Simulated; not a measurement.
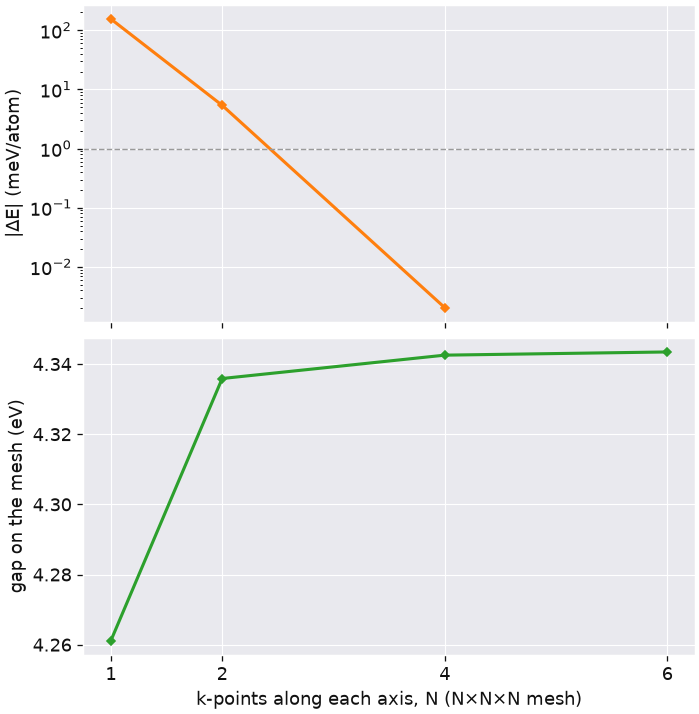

Convergence test: the k-point mesh is varied and all else is held.
Al2O3 (P1, 10 atoms in the cell); the program, DFT PBE, scalar-relativistic, plane waves, PAW; cutoff 420 eV, Gaussian smearing of 0.02 eV.
ΔE is the free energy less its value at the densest setting, 6×6×6.
Dashed lines or grey bands mark the tolerance: 1 meV/atom.
The atoms sit off their equilibrium sites.

> From which setting is the free energy converged to 1 meV/atom?

The free energy is within 1 meV/atom of the densest setting's value from 4×4×4 on. It is off by 160 meV/atom at 1×1×1 and 5.4 meV/atom at 2×2×2 (always above it). The system has a gap, so the error falls steeply with the mesh.

> And the gap on the mesh, to 0.02 eV?

The gap on the mesh is within 0.02 eV of the densest setting's value from 2×2×2 on. It is 4.26 eV at 1×1×1 and 4.34 eV at 6×6×6.

Time and hardware: 4 timed runs behind this (PBE single point; inputs of 10 atoms) needed 1.3 to 26 s of wall time each, on 2 threads of Intel Xeon at 2.5 GHz (Skylake/Cascade Lake). The hosts were shared with other jobs. The program was a development build.
